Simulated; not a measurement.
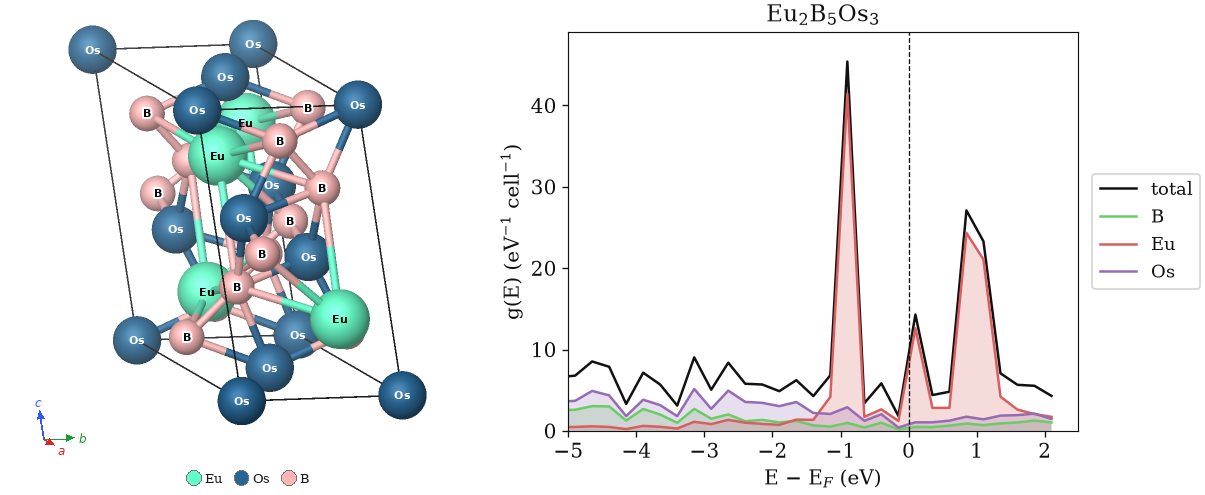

Describe the figure.

Density of states of Eu₂B₅Os₃, space group C2 (No. 5), 10 atoms in the cell, a database entry, rescaled, beside the structure. Method: DFT with r2SCAN, PAW plane waves, no spin polarisation, 5×4×3 k mesh, 500 eV cutoff, Gaussian smearing of 0.2 eV. Energies are counted from the Fermi level. The partial curves are projected on Löwdin-orthogonalised atomic shells.

It is a metal. The density of states at the Fermi level isn't well fixed here: it changes fast, and within 0.3 eV it runs from 1.8 to 14 per eV and cell. The tallest peak in the window is at −0.9 eV; by projected weight it is Eu almost alone.

The open f shell carries no moment in this run, so this isn't likely the ground state. The atoms aren't at rest in this cell (largest force 0.8 eV/Å), so the relaxed material can differ. Spin-orbit coupling is left out, which matters for Os and Eu.

Cost: the run behind this (10 atoms in its input) took 8.8 min of wall time on one thread (processor not recorded). The program was a development build.
